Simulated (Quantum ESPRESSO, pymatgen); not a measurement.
# CaF2 (fluorite): relaxed cells against the measured structure, part 2 of 2

The experiment: a structure determination of CaF2 (fluorite) (doi:10.1107/S1600576714003379, 2014; from the Crystallography Open Database) gives coordinates of symmetry Fm-3m and, in the standard setting, a = 5.4632 Å, at 298 K. The entry comes from a compilation or from a paper whose title names another subject. Of 3 other database entries left by a screen for date, conditions and known doubts (one for each paper, copies merged, outliers from papers on other subjects dropped), 3 agree within 0.3 % on the edges; their volumes differ by -0.1 to 0.0 %. The calculations give a static lattice, without the thermal and zero-point expansion that the measured cell holds, so a cell somewhat smaller than measured can be the better one. The base settings aren't converged: a higher cutoff moves the PBE volume by +0.6 %. How near does each level of theory come, and at what cost?

Plane-wave DFT relaxations.

So far, conv a (Å): step 2 (PBE, the base run (Quantum ESPRESSO, GBRV 1.5 ultrasoft)) 5.50; step 3 (PBEsol) 5.41; step 4 (LDA) 5.32; step 5 (vdW-DF-cx) 5.44.

## 6. rev-vdW-DF2

Level of this step: DFT, rev-vdW-DF2, plane waves, GBRV 1.5 ultrasoft potentials, scalar-relativistic, no spin, cell and ions relaxed at zero pressure, no thermal or zero-point expansion (Quantum ESPRESSO).

rev-vdW-DF2 pairs the second vdW-DF kernel with a softer exchange; it runs on the PBE potentials.

Input file pw.in:

```
&control
  calculation = 'vc-relax'
  pseudo_dir = './'
  outdir = './tmp'
  disk_io = 'none'
  tstress = .true.
  tprnfor = .true.
  forc_conv_thr = 3.89e-04
  etot_conv_thr = 1.0e-4
  nstep = 60
/
&system
  ibrav = 0
  nat = 3
  ntyp = 2
  ecutwfc = 40
  ecutrho = 240
  occupations = 'smearing'
  smearing = 'fd'
  degauss = 0.00367
  input_dft = 'vdw-df2-b86r'
/
&electrons
  conv_thr = 1.5e-08
  mixing_beta = 0.4
  electron_maxstep = 120
/
&ions
/
&cell
  press_conv_thr = 0.15
/
ATOMIC_SPECIES
  Ca 40.078 ca_pbe_v1.uspp.F.UPF
  F 18.998 f_pbe_v1.4.uspp.F.UPF
CELL_PARAMETERS angstrom
  0.00000000 2.73160450 2.73160450
  2.73160450 0.00000000 2.73160450
  2.73160450 2.73160450 0.00000000
ATOMIC_POSITIONS crystal
  Ca 0.00000000 0.00000000 0.00000000
  F 0.25000000 0.25000000 0.25000000
  F 0.75000000 0.75000000 0.75000000
K_POINTS automatic
  8 8 8 0 0 0
```

The run is started by

```bash
> OMP_NUM_THREADS=1 mpirun -n 4 pw.x -nk 4 -in pw.in > pw.x.log
```

The log of the run:

```text
[banner, memory and clock lines left out]
Program PWSCF v.7.5 starts

          URL

     IMPORTANT: XC functional enforced from input :
     Exchange-correlation= VDW-DF2-B86R
                           (   1   4  26   0   2   0   0)
     Any further DFT definition will be discarded
     Please, verify this is what you really want

     Message from routine setup:
     using ibrav=0 with symmetry is DISCOURAGED, use correct ibrav instead

[...]
Message from routine punch:
     Nothing written, as per user request (disk_io='none')

     [... timings left out ...]
Note: The following floating-point exceptions are signalling: IEEE_UNDERFLOW_FLAG IEEE_DENORMAL
Note: The following floating-point exceptions are signalling: IEEE_UNDERFLOW_FLAG IEEE_DENORMAL
Note: The following floating-point exceptions are signalling: IEEE_UNDERFLOW_FLAG IEEE_DENORMAL
Note: The following floating-point exceptions are signalling: IEEE_UNDERFLOW_FLAG IEEE_DENORMAL
[key lines of the parts left out:]
!    total energy              =    -172.79354420 Ry
the Fermi energy is     9.0311 ev
convergence has been achieved in  11 iterations
```

Wall time 33 s (4 MPI ranks of Intel Xeon Platinum 8488C (Sapphire Rapids), shared host); peak memory 0.41 GiB.

Conventional cell: a = 5.4527 Å (-0.19 %); volume 13.510 Å³ an atom.

rev-vdW-DF2: volume error -0.6 %, against +1.9 % for PBE; the edges move by 0.83 % at most.

## 7. PBE (QE, PseudoDojo)

Quantum ESPRESSO runs PBE again with another set of potentials, PseudoDojo 0.4.1 norm-conserving, and a cutoff of 1143 eV that wasn't tested.

pw.in, as its differences from that of step 6:

```diff
@@ -15,4 +15,4 @@
   ntyp = 2
-  ecutwfc = 40
-  ecutrho = 240
+  ecutwfc = 84
+  ecutrho = 336
   occupations = 'smearing'
@@ -20,3 +20,2 @@
   degauss = 0.00367
-  input_dft = 'vdw-df2-b86r'
 /
@@ -33,4 +32,4 @@
 ATOMIC_SPECIES
-  Ca 40.078 ca_pbe_v1.uspp.F.UPF
-  F 18.998 f_pbe_v1.4.uspp.F.UPF
+  Ca 40.078 Ca.upf
+  F 18.998 F.upf
 CELL_PARAMETERS angstrom
```

The log of the run:

```text
[banner, memory and clock lines left out]
Program PWSCF v.7.5 starts

          URL

     Message from routine setup:
     using ibrav=0 with symmetry is DISCOURAGED, use correct ibrav instead

     G-vector sticks info

     bravais-lattice index     =            0
     lattice parameter (alat)  =       7.3001  a.u.
     unit-cell volume          =     275.0933 (a.u.)^3
     number of atoms/cell      =            3
[...]
Total force =     0.000000     Total SCF correction =     0.000000

     Computing stress (Cartesian axis) and pressure

          total   stress  (Ry/bohr**3)                   (kbar)     P=        0.11
[...]
0.00000000   0.00000077   0.00000000            0.00        0.11        0.00
  -0.00000000   0.00000000   0.00000077           -0.00        0.00        0.11

     Message from routine punch:
     Nothing written, as per user request (disk_io='none')

     [... timings left out ...]
[key lines of the parts left out:]
!    total energy              =    -176.57145468 Ry
the Fermi energy is     8.7060 ev
convergence has been achieved in  11 iterations
```

It took 31 s on 4 MPI ranks; peak memory 0.31 GiB.

Conventional cell: a = 5.5035 Å (+0.74 %); volume 13.891 Å³ an atom.

PBE (QE, PseudoDojo): volume error +2.2 %, against +1.9 % for PBE; the edges move by 0.09 % at most.

## 8. PBE-D3(BJ)

Semilocal functionals miss long-range dispersion, so an attractive term is added, which should shrink the cell.

pw.in, as its differences from that of step 7:

```diff
@@ -15,4 +15,4 @@
   ntyp = 2
-  ecutwfc = 84
-  ecutrho = 336
+  ecutwfc = 40
+  ecutrho = 240
   occupations = 'smearing'
@@ -20,2 +20,5 @@
   degauss = 0.00367
+  vdw_corr = 'dft-d3'
+  dftd3_version = 4
+  dftd3_threebody = .false.
 /
@@ -32,4 +35,4 @@
 ATOMIC_SPECIES
-  Ca 40.078 Ca.upf
-  F 18.998 F.upf
+  Ca 40.078 ca_pbe_v1.uspp.F.UPF
+  F 18.998 f_pbe_v1.4.uspp.F.UPF
 CELL_PARAMETERS angstrom
```

The log of the run:

```text
[banner, memory and clock lines left out]
Program PWSCF v.7.5 starts

          URL

     Message from routine setup:
     using ibrav=0 with symmetry is DISCOURAGED, use correct ibrav instead

     G-vector sticks info

     bravais-lattice index     =            0
     lattice parameter (alat)  =       7.3001  a.u.
     unit-cell volume          =     275.0933 (a.u.)^3
     number of atoms/cell      =            3
[...]
0.00000000  -0.00000000  -0.00000021            0.00       -0.00       -0.03

     Message from routine punch:
     Nothing written, as per user request (disk_io='none')

     [... timings left out ...]
Note: The following floating-point exceptions are signalling: IEEE_UNDERFLOW_FLAG
Note: The following floating-point exceptions are signalling: IEEE_UNDERFLOW_FLAG
Note: The following floating-point exceptions are signalling: IEEE_UNDERFLOW_FLAG
Note: The following floating-point exceptions are signalling: IEEE_UNDERFLOW_FLAG
[key lines of the parts left out:]
!    total energy              =    -172.74332142 Ry
the Fermi energy is     9.0795 ev
convergence has been achieved in  11 iterations
```

The job ended after 11 s (4 MPI ranks; peak memory 0.35 GiB; 41 s of CPU time).

Conventional cell: a = 5.4598 Å (-0.06 %); volume 13.563 Å³ an atom.

PBE-D3(BJ): volume error -0.2 %, against +1.9 % for PBE; the edges move by 0.70 % at most.

## 9. Side by side

```tsv
run	Δa (%)	ΔV (%)	wall time
PBE	+0.65	+1.9	12 s
PBEsol	-0.90	-2.7	10 s
LDA	-2.55	-7.5	12 s
vdW-DF-cx	-0.39	-1.2	33 s
rev-vdW-DF2	-0.19	-0.6	33 s
PBE (QE, PseudoDojo)	+0.74	+2.2	31 s
PBE-D3(BJ)	-0.06	-0.2	11 s
```

Quantum ESPRESSO times are on 4 MPI ranks of Intel Xeon Platinum 8488C (Sapphire Rapids), shared host.

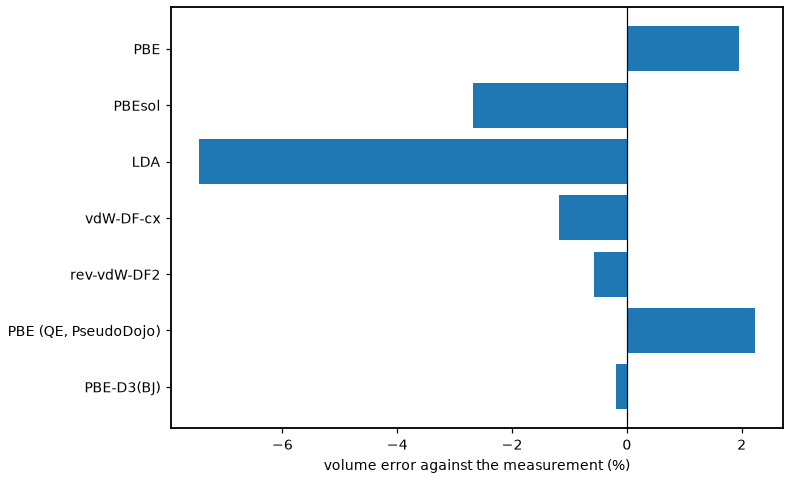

Volume error of each run; bars to the left are cells smaller than measured.

## 10. What came out

```
measured volume                            : 13.588 Å³ an atom
range over the levels shown, base settings : -7.5 to +1.9 %
a, PBE-D3(BJ)                              : 5.4598 Å (measured 5.4632 Å)
```

Among the levels shown here at base settings, second runs of a level in another program or with other potentials apart, nearest the measured volume is PBE-D3(BJ) (-0.2 %) and furthest LDA (-7.5 %). Thermal and zero-point motion add to the measured volume, from a few tenths of a percent in stiff or open networks to a few percent in soft salts, soft metals and crystals of the lightest elements, and a static lattice lacks it, so the fair target lies somewhat below the measured value, by an amount that wasn't calculated. The order among levels that lie close together is therefore not settled, and convergence was looked at for the base level at most. LDA and PBE bracket the measured volume, as they mostly do. Dispersion changes the volume by -2.1 points in PBE-D3(BJ). PBE (QE, PseudoDojo) lands +0.3 points from the PBE run with GBRV potentials; its own cutoff and mesh weren't tested, and the base cutoff isn't converged. A further PBE run with a higher cutoff moved an edge by 0.19 % and the volume by +0.6 %, so the base settings aren't converged to better than that, and agreement or rank within it isn't safe. Among the Quantum ESPRESSO levels shown, wall times run from 10 s (PBEsol) to 33 s (vdW-DF-cx); they depend on the number of relaxation steps and on a shared host as well as on the functional. The series held 9 more runs that this account leaves out, of which 2 used unsound settings on purpose. A further level at base settings is among them, so «nearest», «furthest» and the ranges hold for the levels shown alone.

[Logs are printed without paths, hosts, clocks, repeated set-up lines and the standing remarks that a program may print on its own settings, such as how far it seeks lower states.]

[Hosts, paths, dates, database ids (printed as entryN), source tags and the programs' standing remarks are cut or masked in the printed files.]

[Quantum ESPRESSO's closing line is left out.]
